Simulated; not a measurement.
# I on the F site in CaF₂: how the atoms around it move

I on the F site in CaF₂, a crystal with space group Fm3̄m: charge state +1, in a supercell of 81 atoms whose total spin moment was set to 1 μB. The atoms were relaxed with PBEsol.

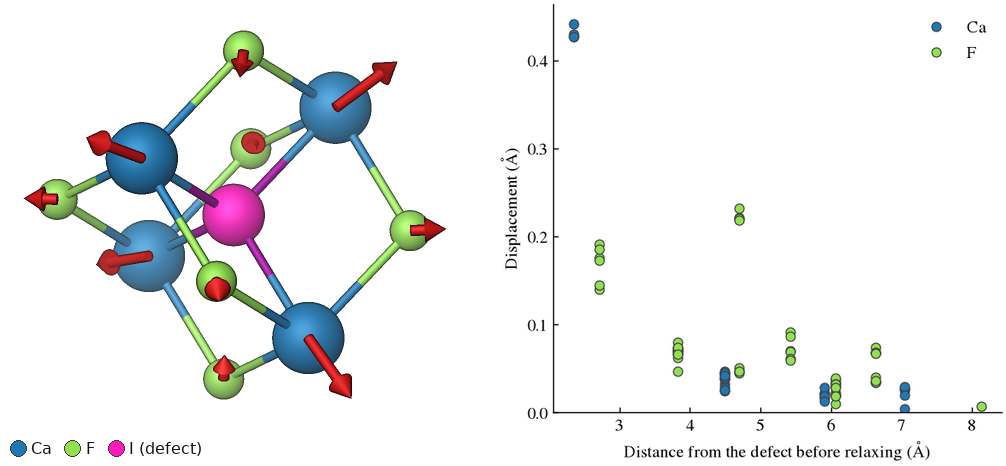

Left: the surroundings of the defect before relaxing, with arrows 3 times as long as the displacements. Right: how far each other atom moves.

The nearest neighbours of the I atom are four Ca. Their distance from it grows from 2.35 to 2.77 Å on average. Six F from farther out come as near as that, 2.56–2.89 Å away. The largest displacement of another atom is 0.44 Å; beyond 5.7 Å, half the shortest distance between a defect and its periodic image, no atom moves by more than 0.08 Å.

Measured cost: 8.2 min on 4 threads of Arm Neoverse V1, shared host (relaxation of atoms, PBEsol, spin-polarised, Ca27IF53, 81 atoms, charge +1, k-mesh 1×1×1, cutoff 420 eV).
